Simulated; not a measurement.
# Single-point calculation, with input and output: Ir

Ir (Fm-3m, 1 atom in the cell), computed with DFT, PBE, plane waves, PAW, no spin polarisation.

The structure derives from a Materials Project entry. Figures and captions count atoms from 1; the log counts them from 0 in places.

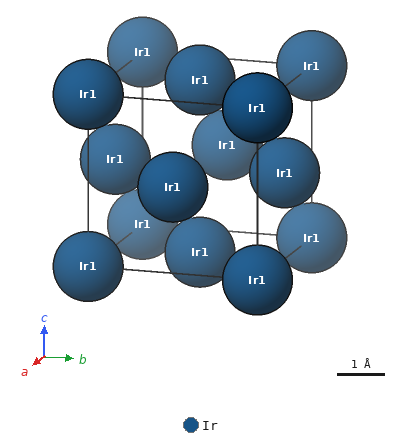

Figure 1. The input geometry (spheres-only view of the cell 4 times as large as that of the calculation, set on its symmetry axes, seen slightly off an axis; atoms are numbered from 1 in the order of the input).

### Input file
```yaml
crystal:
  lattice:
    - [0.0, 1.9280345991, 1.9280345991]
    - [1.9280345991, 0.0, 1.9280345991]
    - [1.9280345991, 1.9280345991, 0.0]
  atoms:
    - { symbol: Ir, position: [0.0, 0.0, 0.0] }
basis:
  ecutwfc: 420
kpoints:
  mp_grid: { grid: [18, 18, 18] }
hamiltonian:
  xc: pbe
scf:
  occupations: { method: tetrahedron }
output:
  forces: true
  eigenvalues: true
  stress: true
```

Machine: 1 thread of Intel Xeon @ 2.50GHz (Skylake/Cascade Lake), 189 GiB of memory available, shared host.

Launched with:
```bash
dft run input.yaml --threads 1 --pin off --max-ram 2560MiB --backend cpu --events-out ev --progress --plain --runs-dir out
```

### What the program printed
```
Warning: output.forces, output.stress, relax.cell or npt_langevin: where a Kohn–Sham band that disperses or a degenerate level is filled in part under the method tetrahedron, the forces or the stress that this run publishes need not agree with its energy (scf.occupations.method in the input reference, under Limitations); prefer a smearing scheme for the forces or the stress
Engine: dft, x86_64-unknown-linux-gnu
Pseudopotentials: kind: paw
Pseudopotential: Ir, paw, valence charge 17, recommended cutoff 420 eV (normal), Ir.paw
Functional definition: PBE
  parameter kappa = 0.804
  parameter beta = 0.06672455060314922
  exchange = pbe_x(kappa = kappa, mu = beta*pi^2/3)
  correlation = pbe_c(beta = beta)
Crystal: 1 atoms, lattice volume = 14.334 Å³
Basis set: ecut = 420 eV, 283 PW (Γ), exchange–correlation on 40×40×40 points (8 copies of the dense FFT grid, shifted against one another)
Bands: 13, of which v1, the nominal top of the filled ones, is band 9 counted from 1 (8 counted from 0)
Symmetry: 48 space group operations
Space group: Fm-3m (ITA 225), of the structure as read, at distance tolerance 2.4e-5 Å
k-points: 195 of 5832
Non-local potential: Ir, projectors of the file, l = 0: 3, l = 1: 2, l = 2: 2, l = 3: 1
PAW form: soft (Blöchl's): semilocal exchange-correlation on the pseudo side does not see the compensation charge
PAW one-centre angular grid: Ir, 590 points (default); XC on 64 Gauss nodes
Initial density: superposition of atomic densities (neutral atoms: chi_scale 0, normalization atom), corrected by the library's trained network
Initial wavefunctions: pseudopotential atomic-orbital guess
Functional: x = pbe(κ = 0.804, μ = 0.2195149727645171), c = pbe(β = 0.06672455060314922)
SCF iter   1: F=—  HF=-11935.306261 eV  |F-HF|=—  |Δ(HF+E_count)|=         —  Δρ=3.94e-3  dr2=2.82e-4  ethr=1.77e-3  ⟨swp⟩=5.9  Hψ=13077  notcnv=0
preconditioner: auto → none  [metal: no gap  n_scr=0 (ndim 8)  ℏωp=29.4 eV  f_vac=0.000]
SCF iter   2: F=—  HF=-11935.306990 eV  |F-HF|=—  |Δ(HF+E_count)|=   7.29e-4  Δρ=2.04e-3  dr2=8.12e-5  ethr=1.66e-6  ⟨swp⟩=3.0  Hψ=6355  notcnv=0  defer=73
SCF iter   3: F=—  HF=-11935.307311 eV  |F-HF|=—  |Δ(HF+E_count)|=   3.21e-4  Δρ=3.98e-4  dr2=2.20e-5  ethr=4.78e-7  ⟨swp⟩=2.0  Hψ=4145  notcnv=0  defer=73
SCF iter   4: F=—  HF=-11935.307299 eV  |F-HF|=—  |Δ(HF+E_count)|=   1.28e-5  Δρ=1.09e-4  dr2=1.41e-6  ethr=1.30e-7  ⟨swp⟩=2.2  Hψ=4060  notcnv=0  defer=73
SCF iter   5: F=-11935.307297 eV  HF=-11935.307297 eV  |F-HF|=3.91e-8  |Δ(HF+E_count)|=   1.82e-6  Δρ=2.98e-5  dr2=8.07e-8  ethr=5.88e-10  ⟨swp⟩=3.1  Hψ=10078  notcnv=0
SCF 1 converged in 5 iterations: F = -11935.307297 eV  dr2 = 8.07e-8
  greatest PAW one-centre occupation: 1.000 electrons in one spin orbital (limit 2), on the Ir atom at site 0 (counted from 0), in its partial waves of l = 0
```

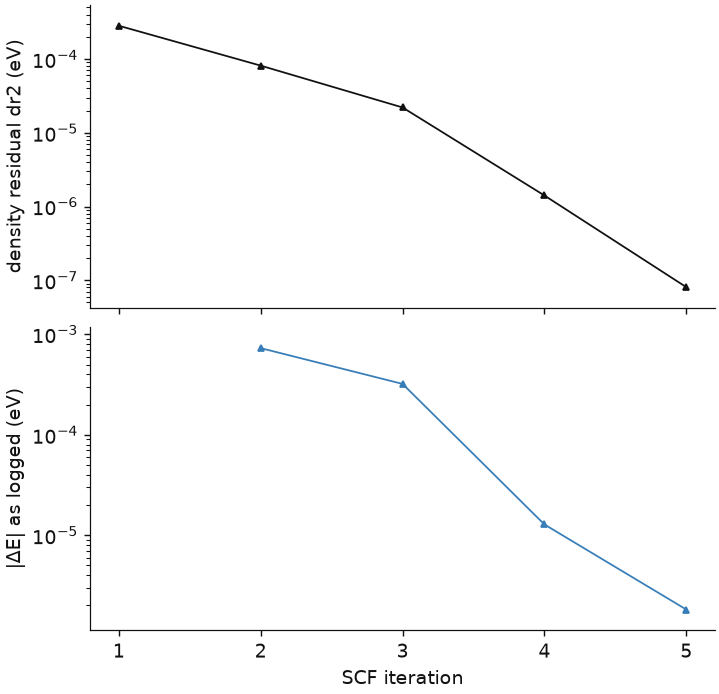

Figure 2. Convergence of the self-consistent field: density residual dr2 and size of the energy change against the SCF iteration. The residual falls at every step.

```
SCF converged after 5 iterations
Stability not checked: this state was not tested for a lower state beside it, because cold or Methfessel-Paxton smearing, or corrected tetrahedra, fill the levels in a way that the test cannot read (fill_not_monotonic; see scf.lower_state_search)
Free energy (F): -11935.307297 eV
Harris-Foulkes:  -11935.307297 eV  (|F-HF|=3.91e-8)
Internal energy: -11935.307289 eV  (E = F + TS)
E sigma→0 (E₀):  -11935.307297 eV
Entropy (-TS):   -0.000008 eV (-0.008 meV/atom)
Fermi energy:    25.395715 eV
--- Per-component energies (eV) ---
  E_band       = -88.637522
  E_kinetic    = 622.907187
  E_local      = -1078.621162  (includes V_loc(G=0)·N_el)
  E_nonlocal   = 72.540203
  E_hartree    = 413.270057
  E_xc         = -268.030971
  E_vxc        = -300.186001  (∫ρ·V_xc dr)
  E_paw        = -9223.364635  (= ΣΔE_a)
  E_vpaw       = -231.808595  (= ΣTr[D̂ρ^β])
  E_aug_tail   = 0.000054  (compensation charges beyond the density's cutoff)
  E_ewald      = -2474.008022
  E_smearing   = -0.000008  (= −TS)
  E_closure    = -0.000000  (closes the sum)
  Σ components = -11935.307297   (vs F -11935.307297, Δ=0.00e0)
--- Forces (eV/Å), atoms counted from 1 ---
  atom   1  Ir    -0.00000000    -0.00000000    -0.00000000
  max |Σ_I F_I| component: 1.64e-31 eV/Å
--- Stress (GPa, compression-positive) ---
        3.989368      -0.000000      -0.000000
       -0.000000       3.989368       0.000000
        0.000000      -0.000000       3.989368
  P = ⅓ Tr σ = 3.9894 GPa (39.894 kbar)
--- Band table (eV; the first three rows and the last of 195) ---
  k-point 0: bands = ["-67.4365", "-23.9321", "-23.9321", "-23.9321", "14.4175", "21.5891", "21.5891", "21.5891", "24.2279", "24.2279", "39.0436", "44.4836", "44.4836"]
  k-point 1: bands = ["-67.4346", "-23.9558", "-23.9354", "-23.9354", "14.5540", "21.5159", "21.6478", "21.6478", "24.1893", "24.1893", "39.2791", "43.8352", "44.7095"]
  k-point 2: bands = ["-67.4292", "-24.0234", "-23.9447", "-23.9447", "14.9494", "21.3281", "21.8018", "21.8018", "24.1049", "24.1049", "39.9269", "42.5089", "45.3687"]
  k-point 194: bands = ["-67.3539", "-24.4679", "-24.3930", "-24.2190", "19.1804", "20.1183", "21.1556", "23.7335", "26.8625", "33.4641", "33.6578", "34.9438", "38.5384"]
```

### Summary

```tsv
quantity	value
outcome	converged
space group (tolerance 0.01 Å)	Fm-3m (225)
electrons treated	17
free energy	−11935.3073 eV
Fermi energy	25.396 eV
gap on the k-point mesh	none (metallic)
pressure	3.99 GPa
largest force (length of the vector)	under 0.001 eV/Å
wall time	4.8 s
peak memory	0.31 GiB
```

### Remarks

Settings chosen away from the usual ones: scf.occupations.width removed; scf.occupations.method set to tetrahedron (from gaussian). The program warns: forces and stress from tetrahedron occupations may miss the slope of the energy. Spin–orbit coupling is left out, which matters for Ir.
